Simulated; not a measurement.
## Charge state +2 of V_C in K2PtC2 (P-3m1)

Wanted: the geometry of V_C at charge +2 in K2PtC2 (P-3m1), and the states that it brings. We take a cell of 40 host atoms with 1 C taken out.

Method: plane-wave PAW DFT, PBEsol; relaxation and single points of a defect supercell at fixed charge in a uniform background.

**1. Starting point**

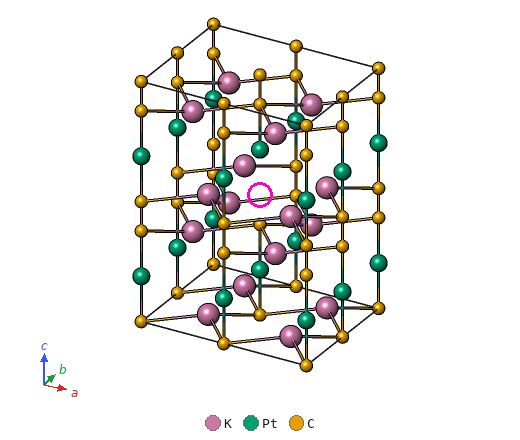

The cell as given, slightly off an axis (potassium pink, platinum teal, carbon orange). A ring marks the centre wherever it is empty. Some periodic images of atoms are drawn too.

The cell holds 39 atoms: 16 K, 8 Pt and 15 C. Cell: a = 10.197 Å, b = 10.197 Å, c = 10.382 Å, α = 90.0°, β = 90.0°, γ = 120.0°. It derives from K2PtC2 (space group P-3m1). Nearest the centre at fractional (0.500, 0.500, 0.561): C34 at 1.27 Å, Pt38 at 1.96 Å, K17 at 2.99 Å, K37 at 2.99 Å, K7 at 2.99 Å, Pt33 at 3.23 Å, K21 at 3.45 Å, K31 at 3.45 Å. The cell carries charge +2.

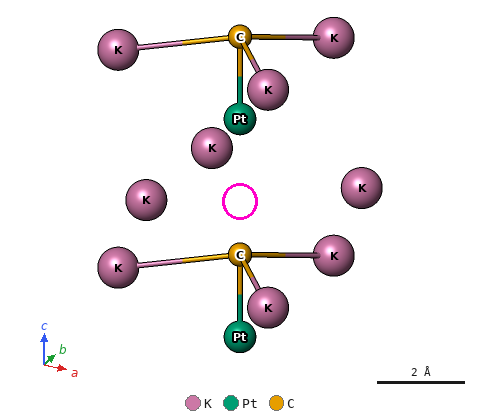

The atoms within 5 Å of the centre. A ring marks the centre wherever it is empty. Bonds to atoms that aren't drawn are left out.

Coordinates:

```xyz
39
Lattice="10.1973 0.0000 0.0000 -5.0986 8.8311 0.0000 0.0000 0.0000 10.3824" Properties=species:S:1:pos:R:3 pbc="T T T"
K     0.0000    2.9437    4.0207
K     2.5493    1.4718    1.1705
Pt    0.0000    0.0000    2.5956
C     0.0000    0.0000    4.5545
C     0.0000    0.0000    0.6367
K     0.0000    2.9437    9.2119
K     2.5493    1.4718    6.3617
Pt    0.0000    0.0000    7.7868
C     0.0000    0.0000    9.7457
C     0.0000    0.0000    5.8279
K    -2.5493    7.3592    4.0207
K     0.0000    5.8874    1.1705
Pt   -2.5493    4.4155    2.5956
C    -2.5493    4.4155    4.5545
C    -2.5493    4.4155    0.6367
K    -2.5493    7.3592    9.2119
K     0.0000    5.8874    6.3617
Pt   -2.5493    4.4155    7.7868
C    -2.5493    4.4155    9.7457
C    -2.5493    4.4155    5.8279
K     5.0986    2.9437    4.0207
K     7.6479    1.4718    1.1705
Pt    5.0986    0.0000    2.5956
C     5.0986    0.0000    4.5545
C     5.0986    0.0000    0.6367
K     5.0986    2.9437    9.2119
K     7.6479    1.4718    6.3617
Pt    5.0986    0.0000    7.7868
C     5.0986    0.0000    9.7457
C     5.0986    0.0000    5.8279
K     2.5493    7.3592    4.0207
K     5.0986    5.8874    1.1705
Pt    2.5493    4.4155    2.5956
C     2.5493    4.4155    4.5545
C     2.5493    4.4155    0.6367
K     2.5493    7.3592    9.2119
K     5.0986    5.8874    6.3617
Pt    2.5493    4.4155    7.7868
C     2.5493    4.4155    9.7457
```

Known beforehand: the electronic dielectric constant, (3.44, 3.44, 16.86), and the static one, (5.98, 5.98, 26.06), computed on the host (DFPT, PBEsol).

The cell's shortest repeat is 10.2 Å.

**2. Relaxation, PBEsol**

Each atom starts 0.03 Å or so off its site in a random direction: a symmetric start keeps its symmetry, and would miss off-centre moves and Jahn–Teller distortions. Forces are taken at one point at (¼, ¼, ¼). The cell holds 2 electrons fewer than the neutral one, with a uniform background that keeps it neutral on the whole.

qp2.relax/input.yaml

```yaml
crystal:
  lattice:
    - [5.09862918, 3.0e-08, 0.0]
    - [-2.54931461, 4.41554238, 0.0]
    - [0.0, 0.0, 5.19119565]
  atoms:
    - { symbol: K, position: [0.33333333, 0.66666667, 0.77452173] }
    - { symbol: K, position: [0.66666667, 0.33333333, 0.22547827] }
    - { symbol: Pt, position: [0.0, 0.0, 0.5] }
    - { symbol: C, position: [0.0, 0.0, 0.87734371] }
    - { symbol: C, position: [0.0, 0.0, 0.12265629] }
  supercell: [2, 2, 2]
  defects: [{ vacancy: 39 }]
total_charge: 2
basis:
  ecutwfc: 420
  xc_grid: 2
hamiltonian:
  xc: pbesol
kpoints:
  mp_grid: { grid: [1, 1, 1], shift: [0.25, 0.25, 0.25] }
scf:
  occupations: { method: fixed }
  max_iter: 60
output:
  forces: true
  charged_corrections: { epsilon: [3.44, 3.44, 16.86], static_epsilon: [5.98, 5.98, 26.06] }
relax:
  f_tol: 0.02
  max_steps: 80
  random_displacement: { amplitude: 0.03, seed: 3963 }
checkpoint:
  write: "../qp2.relax.run"
  compress: false
  write_wavefunctions: true
  write_every: 100000
```

Launch:

```bash
> dft run input.yaml --threads 4 --pin off --max-ram 6594MiB --backend cpu --events-out ev --progress --plain --runs-dir out
```

Numbers of over 12 decimals in the logs are rounded to 6 here.

The log of the run:

```text
[... repeated set-up lines and file paths are left out, and long positions are rounded to six places ...]
Engine: dft, aarch64-unknown-linux-gnu
Pseudopotentials: kind: paw
Pseudopotential: K, paw, valence charge 9, recommended cutoff 420 eV (normal), K.paw
Pseudopotential: Pt, paw, valence charge 18, recommended cutoff 420 eV (normal), Pt.paw
Pseudopotential: C, paw, valence charge 4, recommended cutoff 420 eV (normal), C.paw
Functional definition: PBEsol
  exchange = pbesol_x
  correlation = pbesol_c
Crystal: 39 atoms, lattice volume = 934.964 Å³
Basis set: ecut = 420 eV, 18287 PW (Γ), exchange–correlation on 144×144×144 points (8 copies of the dense FFT grid, shifted against one another)
Bands: 212, of which v1, the nominal top of the filled ones, is band 173 counted from 1 (172 counted from 0)
Symmetry: 1 space group operations
k-points: 1
Non-local potential: K, projectors of the file, l = 0: 3, l = 1: 2, l = 2: 2
Non-local potential: Pt, projectors of the file, l = 0: 3, l = 1: 2, l = 2: 2, l = 3: 1
Non-local potential: C, projectors of the file, l = 0: 2, l = 1: 2, l = 2: 1
PAW form: soft (Blöchl's): semilocal exchange-correlation on the pseudo side does not see the compensation charge
PAW frozen core: K, regenerated for the run's functional, and the local potential with it (the file was generated under x = pbe(κ = 0.804, μ = 0.219515), c = pbe(β = 0.066725))
PAW frozen core: Pt, regenerated for the run's functional, and the local potential with it (the file was generated under x = pbe(κ = 0.804, μ = 0.219515), c = pbe(β = 0.066725))
PAW frozen core: C, regenerated for the run's functional, and the local potential with it (the file was generated under x = pbe(κ = 0.804, μ = 0.219515), c = pbe(β = 0.066725))
PAW one-centre angular grid: K, 110 points (default); XC on 64 Gauss nodes
PAW one-centre angular grid: Pt, 590 points (default); XC on 64 Gauss nodes
PAW one-centre angular grid: C, 110 points (default); XC on 64 Gauss nodes
Initial density: superposition of atomic densities (neutral atoms scaled as one to the charged cell's electrons: chi_scale 0, normalization atom), corrected by the library's trained network
Initial wavefunctions: pseudopotential atomic-orbital guess
Functional: x = pbesol(κ = 0.804, μ = 0.123457), c = pbesol(β = 0.046)
SCF iter   1: F=—  HF=-127037.713919 eV  |F-HF|=—  |Δ(HF+E_count)|=         —  Δρ=2.24e-2  dr2=1.18e1  ethr=1.77e-3  ⟨swp⟩=5.0  Hψ=623  notcnv=0  defer=37
preconditioner: auto → Resta (q_TF=auto, 2.312 Å⁻¹)  ε∞=3.8  [insulator: Δε(μ)=1.201 eV  Ē_g=11.506 eV  n_scr=210 (ndim 8)  ℏωp=19.2 eV  f_vac=0.141  ε∞_Penn≈3.8]
SCF iter   2: F=—  HF=-127037.421015 eV  |F-HF|=—  |Δ(HF+E_count)|=   2.93e-1  Δρ=3.87e-2  dr2=4.49e1  ethr=1.77e-3  ⟨swp⟩=2.0  Hψ=304  notcnv=0  defer=37  recentre
SCF iter   3: F=—  HF=-127036.537225 eV  |F-HF|=—  |Δ(HF+E_count)|=   8.84e-1  Δρ=1.28e-2  dr2=5.52e0  ethr=1.77e-3  ⟨swp⟩=3.0  Hψ=305  notcnv=0  defer=37
SCF iter   4: F=—  HF=-127035.970407 eV  |F-HF|=—  |Δ(HF+E_count)|=   5.67e-1  Δρ=8.71e-3  dr2=3.06e0  ethr=1.60e-3  ⟨swp⟩=2.0  Hψ=233  notcnv=0  defer=34
SCF iter   5: F=—  HF=-127035.989229 eV  |F-HF|=—  |Δ(HF+E_count)|=   1.88e-2  Δρ=2.91e-2  dr2=3.28e1  ethr=8.86e-4  ⟨swp⟩=2.0  Hψ=239  notcnv=0  defer=36  recentre
SCF iter   6: F=—  HF=-127035.569853 eV  |F-HF|=—  |Δ(HF+E_count)|=   4.19e-1  Δρ=5.14e-3  dr2=8.06e-1  ethr=8.86e-4  ⟨swp⟩=1.0  Hψ=231  notcnv=0  defer=36
SCF iter   7: F=—  HF=-127035.556897 eV  |F-HF|=—  |Δ(HF+E_count)|=   1.30e-2  Δρ=5.63e-3  dr2=1.32e0  ethr=2.33e-4  ⟨swp⟩=2.0  Hψ=204  notcnv=0  defer=37
SCF iter   8: F=—  HF=-127035.582156 eV  |F-HF|=—  |Δ(HF+E_count)|=   2.53e-2  Δρ=1.97e-2  dr2=1.44e1  ethr=2.33e-4  ⟨swp⟩=1.0  Hψ=179  notcnv=0  defer=35  recentre
SCF iter   9: F=—  HF=-127035.517276 eV  |F-HF|=—  |Δ(HF+E_count)|=   6.49e-2  Δρ=7.68e-3  dr2=1.67e0  ethr=2.33e-4  ⟨swp⟩=1.0  Hψ=231  notcnv=0  defer=33
SCF iter  10: F=—  HF=-127035.504801 eV  |F-HF|=—  |Δ(HF+E_count)|=   1.25e-2  Δρ=4.49e-3  dr2=5.33e-1  ethr=2.33e-4  ⟨swp⟩=1.0  Hψ=179  notcnv=0  defer=33
SCF iter  11: F=—  HF=-127035.489902 eV  |F-HF|=—  |Δ(HF+E_count)|=   1.49e-2  Δρ=2.50e-3  dr2=2.23e-1  ethr=1.54e-4  ⟨swp⟩=1.0  Hψ=179  notcnv=0  defer=33
SCF iter  12: F=—  HF=-127035.480627 eV  |F-HF|=—  |Δ(HF+E_count)|=   9.28e-3  Δρ=3.93e-3  dr2=4.82e-1  ethr=6.45e-5  ⟨swp⟩=1.0  Hψ=179  notcnv=0  defer=33
SCF iter  13: F=—  HF=-127035.477327 eV  |F-HF|=—  |Δ(HF+E_count)|=   3.30e-3  Δρ=1.56e-3  dr2=3.37e-2  ethr=6.45e-5  ⟨swp⟩=1.0  Hψ=179  notcnv=0  defer=33
SCF iter  14: F=—  HF=-127035.476107 eV  |F-HF|=—  |Δ(HF+E_count)|=   1.22e-3  Δρ=1.06e-3  dr2=3.57e-2  ethr=9.75e-6  ⟨swp⟩=1.0  Hψ=231  notcnv=0  defer=34
SCF iter  15: F=—  HF=-127035.477717 eV  |F-HF|=—  |Δ(HF+E_count)|=   1.61e-3  Δρ=3.67e-3  dr2=4.23e-1  ethr=9.75e-6  ⟨swp⟩=1.0  Hψ=179  notcnv=0  defer=36  recentre
SCF iter  16: F=—  HF=-127035.475492 eV  |F-HF|=—  |Δ(HF+E_count)|=   2.23e-3  Δρ=8.00e-4  dr2=2.05e-2  ethr=9.75e-6  ⟨swp⟩=1.0  Hψ=179  notcnv=0  defer=36
SCF iter  17: F=—  HF=-127035.475801 eV  |F-HF|=—  |Δ(HF+E_count)|=   3.09e-4  Δρ=7.94e-4  dr2=2.16e-2  ethr=5.91e-6  ⟨swp⟩=1.0  Hψ=179  notcnv=0  defer=33
SCF iter  18: F=—  HF=-127035.475378 eV  |F-HF|=—  |Δ(HF+E_count)|=   4.23e-4  Δρ=6.65e-4  dr2=1.32e-2  ethr=5.91e-6  ⟨swp⟩=1.0  Hψ=179  notcnv=0  defer=33
SCF iter  19: F=—  HF=-127035.474934 eV  |F-HF|=—  |Δ(HF+E_count)|=   4.44e-4  Δρ=4.85e-4  dr2=7.08e-3  ethr=3.82e-6  ⟨swp⟩=1.0  Hψ=179  notcnv=0  defer=33
SCF iter  20: F=—  HF=-127035.474555 eV  |F-HF|=—  |Δ(HF+E_count)|=   3.79e-4  Δρ=3.67e-4  dr2=3.90e-3  ethr=2.05e-6  ⟨swp⟩=1.0  Hψ=212  notcnv=0  defer=33
SCF iter  21: F=—  HF=-127035.474458 eV  |F-HF|=—  |Δ(HF+E_count)|=   9.77e-5  Δρ=4.68e-4  dr2=7.94e-3  ethr=1.13e-6  ⟨swp⟩=1.0  Hψ=179  notcnv=0  defer=33
SCF iter  22: F=—  HF=-127035.474414 eV  |F-HF|=—  |Δ(HF+E_count)|=   4.38e-5  Δρ=2.43e-4  dr2=1.52e-3  ethr=1.13e-6  ⟨swp⟩=1.0  Hψ=179  notcnv=0  defer=33
SCF iter  23: F=—  HF=-127035.474352 eV  |F-HF|=—  |Δ(HF+E_count)|=   6.21e-5  Δρ=1.69e-4  dr2=5.17e-4  ethr=4.40e-7  ⟨swp⟩=1.0  Hψ=179  notcnv=0  defer=33
SCF iter  24: F=—  HF=-127035.474390 eV  |F-HF|=—  |Δ(HF+E_count)|=   3.82e-5  Δρ=2.85e-4  dr2=1.25e-3  ethr=1.49e-7  ⟨swp⟩=2.0  Hψ=180  notcnv=0  defer=33  recentre
SCF iter  25: F=—  HF=-127035.474345 eV  |F-HF|=—  |Δ(HF+E_count)|=   4.49e-5  Δρ=3.18e-5  dr2=1.75e-5  ethr=1.49e-7  ⟨swp⟩=1.0  Hψ=179  notcnv=0  defer=33
SCF iter  26: F=—  HF=-127035.474345 eV  |F-HF|=—  |Δ(HF+E_count)|=   1.23e-7  Δρ=3.20e-5  dr2=2.48e-5  ethr=2.89e-9  ⟨swp⟩=4.0  Hψ=483  notcnv=0
[...]
SCF iter   7: F=—  HF=-127035.985001 eV  |F-HF|=—  |Δ(HF+E_count)|=   1.82e-4  Δρ=1.56e-5  dr2=6.11e-6  ethr=2.14e-9  ⟨swp⟩=2.0  Hψ=247  notcnv=0  defer=33
SCF iter   8: F=—  HF=-127035.985001 eV  |F-HF|=—  |Δ(HF+E_count)|=   2.12e-7  Δρ=5.60e-6  dr2=5.41e-7  ethr=1.77e-9  ⟨swp⟩=1.0  Hψ=179  notcnv=0  defer=33
SCF iter   9: F=—  HF=-127035.985001 eV  |F-HF|=—  |Δ(HF+E_count)|=   9.11e-8  Δρ=3.73e-6  dr2=3.24e-7  ethr=1.56e-10  ⟨swp⟩=2.0  Hψ=249  notcnv=0  defer=33
SCF iter  10: F=-127035.985001 eV  HF=-127035.985001 eV  |F-HF|=1.63e-9  |Δ(HF+E_count)|=   2.45e-8  Δρ=1.55e-6  dr2=3.91e-8  ethr=2.89e-11  ⟨swp⟩=3.0  Hψ=630  notcnv=0
SCF 6 converged in 10 iterations: F = -127035.985001 eV  dr2 = 3.91e-8
relax step   6: F+E_penalty+E_count = -127035.98500068 eV  Δ(F+E_penalty+E_count) = -4.090e-4 eV  max|allowed force component| = 1.636e-2 eV/Å  Δτ_max = 0.0072 Å  (10 SCF iters, accepted)
NSCF: frozen V_eff on 1 k-points
the band table was solved once a step of the walk had ended and its energy, with any forces and stress, was formed, with the checks that follow a solve (954 applications of the Hamiltonian). They found nothing against the state; [...]
SCF converged after 10 iterations
Free energy (F): -127035.985001 eV
Harris-Foulkes:  -127035.985001 eV  (|F-HF|=1.63e-9)
Internal energy: -127035.985001 eV  (E = F + TS)
E sigma→0 (E₀):  -127035.985001 eV
Fermi energy:    5.423370 eV
--- Per-component energies (eV) ---
  E_band       = -4935.172917
  E_kinetic    = 10453.990179
  E_local      = -36321.732975  (includes V_loc(G=0)·N_el)
  E_nonlocal   = 2252.875836
  E_hartree    = 13735.205172
  E_xc         = -4902.308899
  E_vxc        = -5884.981697  (∫ρ·V_xc dr)
  E_paw        = -88147.464867  (= ΣΔE_a)
  E_vpaw       = -2905.732998  (= ΣTr[D̂ρ^β])
  E_aug_tail   = 0.001637  (compensation charges beyond the density's cutoff)
  E_ewald      = -24110.889603
  E_core_change = 4.338520  (= ΣΔE_core)
  E_smearing   = -0.000000  (= −TS)
  E_closure    = -0.000000  (closes the sum)
  E_deformation_potential = 25.028494  (in the stress; not in F)
  Σ components = -127035.985001   (vs F -127035.985001, Δ=0.00e0)
--- Forces (eV/Å), atoms counted from 1 ---
  atom   1  K     -0.00021832    -0.00018679     0.00140058
  atom   2  K      0.00008786    -0.00177575    -0.00074615
  atom   3  Pt    -0.00145503     0.00161763    -0.00070048
  atom   4  C      0.00505964    -0.01479451     0.00235236
  atom   5  C     -0.00623547     0.00152100    -0.00120044
  atom   6  K     -0.00125255    -0.00065437    -0.00012578
  atom   7  K      0.00024302     0.00231358    -0.00117542
  atom   8  Pt     0.00053999    -0.00203205     0.00010152
  atom   9  C      0.00283833    -0.00027409    -0.00186124
  atom  10  C     -0.00143502     0.01332966     0.00023272
  atom  11  K      0.00102565    -0.00004742    -0.00010970
  atom  12  K     -0.00202451     0.00067786    -0.00103235
  atom  13  Pt    -0.00034839    -0.00132310    -0.00062350
  atom  14  C      0.00150846     0.00843238     0.00502763
  atom  15  C      0.00481842    -0.00757383    -0.00361478
  atom  16  K     -0.00054634    -0.00019806    -0.00275357
  atom  17  K      0.00134089    -0.00250945    -0.00053201
  atom  18  Pt     0.00092192     0.00201865     0.00127124
  atom  19  C     -0.00360449     0.00697880     0.00057140
  atom  20  C     -0.00219496    -0.00799278    -0.00447767
  atom  21  K      0.00002560     0.00056312     0.00011314
  atom  22  K     -0.00031156     0.00033187     0.00140902
  atom  23  Pt     0.00018171     0.00049461     0.00061867
  atom  24  C      0.00344499     0.00531351     0.00245624
  atom  25  C      0.00735931     0.00214529    -0.00617217
  atom  26  K      0.00045118    -0.00032770     0.00014745
  atom  27  K     -0.00051379    -0.00054200     0.00246489
  atom  28  Pt    -0.00061219     0.00059439     0.00057726
  atom  29  C     -0.00770219    -0.00101621     0.00191056
  atom  30  C     -0.00229489    -0.00601250    -0.00112414
  atom  31  K     -0.00063380    -0.00039417    -0.00066533
  atom  32  K      0.00210293     0.00072830    -0.00119965
  atom  33  Pt    -0.00240968    -0.00105742    -0.00618832
  atom  34  C      0.00222313     0.00218044    -0.00156296
  atom  35  C      0.00452687    -0.00613127     0.01635724
  atom  36  K      0.00060294     0.00101153    -0.00017455
  atom  37  K     -0.00055490     0.00076000    -0.00134920
  atom  38  Pt    -0.00110164    -0.00507087    -0.00080180
  atom  39  C     -0.00384981     0.00890579     0.00119840
  max |Σ_I F_I| component: 1.91e-5 eV/Å
--- Charged-cell corrections in eV (Makov–Payne, q = +2.000 e, ε = [5.980, 5.980, 26.060]) ---
  F (periodic)     = -127035.985001  (uncorrected; the corrections below are reported, never added to it)
  E_corr1          = +0.733784  (monopole, q²α_M/2ε̄L, of the cell on which ε is isotropic)
  F Makov-Payne    = -127035.251217  (F + E_corr1; no measured alignment; for a localised charge, not one spread in a band: unchecked)
  no potential alignment in this run, which stands beside a crystal: run the host's input off dft write-host-input, and read the two finished runs by dft place-levels (neither reads a slab, a wire or a sheet, whose cell leaves a vacuum)
--- Band table (eV) ---
  k-point 0: bands = ["-93.5882", "-92.3467", "-91.5003", "-91.4921", [... 204 left out ...] "11.2238", "11.2862", "11.3124", "11.3577"]
--- Relaxed structure (6 steps of the walk, 6 accepted, 0 SCFs on fresh bases) ---
  F+E_penalty+E_count = -127035.98500068 eV   max|allowed force component| = 1.636e-2 eV/Å
  atoms:
    - { symbol: K, position: [0.150789, 0.323954, 0.387724] }
    - { symbol: K, position: [0.326073, 0.153560, 0.109138] }
    - { symbol: Pt, position: [-0.000176, -0.000422, 0.250750] }
    - { symbol: C, position: [0.000607, 0.000187, 0.439193] }
    - { symbol: C, position: [0.000321, 0.001050, 0.062255] }
    - { symbol: K, position: [0.154803, 0.328150, 0.892313] }
    - { symbol: K, position: [0.330072, 0.158239, 0.612709] }
    - { symbol: Pt, position: [0.002498, 0.002159, 0.750698] }
    - { symbol: C, position: [0.002189, 0.001155, 0.939200] }
    - { symbol: C, position: [0.001191, 0.001775, 0.562292] }
    - { symbol: K, position: [0.167085, 0.835061, 0.386282] }
    - { symbol: K, position: [0.327916, 0.674706, 0.109239] }
    - { symbol: Pt, position: [0.002820, 0.501024, 0.249682] }
    - { symbol: C, position: [0.002042, 0.502357, 0.437826] }
    - { symbol: C, position: [0.000669, 0.499988, 0.061050] }
    - { symbol: K, position: [0.167342, 0.834787, 0.882510] }
    - { symbol: K, position: [0.328725, 0.669830, 0.612750] }
    - { symbol: Pt, position: [-0.001300, 0.501129, 0.749239] }
    - { symbol: C, position: [0.000151, 0.501561, 0.937891] }
    - { symbol: C, position: [-0.000457, 0.501037, 0.561215] }
    - { symbol: K, position: [0.676679, 0.327502, 0.387984] }
    - { symbol: K, position: [0.834305, 0.166662, 0.115286] }
    - { symbol: Pt, position: [0.500427, 0.002817, 0.249846] }
    - { symbol: C, position: [0.499019, 0.000758, 0.438009] }
    - { symbol: C, position: [0.501575, 0.001861, 0.061190] }
    - { symbol: K, position: [0.672207, 0.327312, 0.893151] }
    - { symbol: K, position: [0.834319, 0.166559, 0.619260] }
    - { symbol: Pt, position: [0.500339, -0.001305, 0.749396] }
    - { symbol: C, position: [0.500028, -0.000437, 0.938089] }
    - { symbol: C, position: [0.500624, -8.04724560215424e-5, 0.561342] }
    - { symbol: K, position: [0.675034, 0.851402, 0.387451] }
    - { symbol: K, position: [0.848517, 0.675464, 0.109870] }
    - { symbol: Pt, position: [0.500571, 0.500636, 0.257944] }
    - { symbol: C, position: [0.500583, 0.500423, 0.431853] }
    - { symbol: C, position: [0.501022, 0.501206, 0.059778] }
    - { symbol: K, position: [0.674916, 0.846819, 0.892633] }
    - { symbol: K, position: [0.842630, 0.674562, 0.612795] }
    - { symbol: Pt, position: [0.500909, 0.501043, 0.756572] }
    - { symbol: C, position: [0.501012, 0.501120, 0.935686] }
```

It took 79 s on 4 threads of Arm Neoverse V1, shared host; peak memory 1.4 GiB; 5 min of CPU time.

(Continued in part 2 of 2.)

[Logs are printed without paths, hosts, clocks, repeated set-up lines and the standing remarks that a program may print on its own settings, such as how far it seeks lower states.]

[Hosts, paths, dates, database ids (printed as entryN), source tags and the programs' standing remarks are cut or masked in the printed files.]

[A defect's name tells the site on which it was built; relaxed atoms can leave that site.]

[For some hosts the program warned that the k-mesh of the response run may be too coarse for force constants and the static dielectric constant; such warnings are not shown here.]
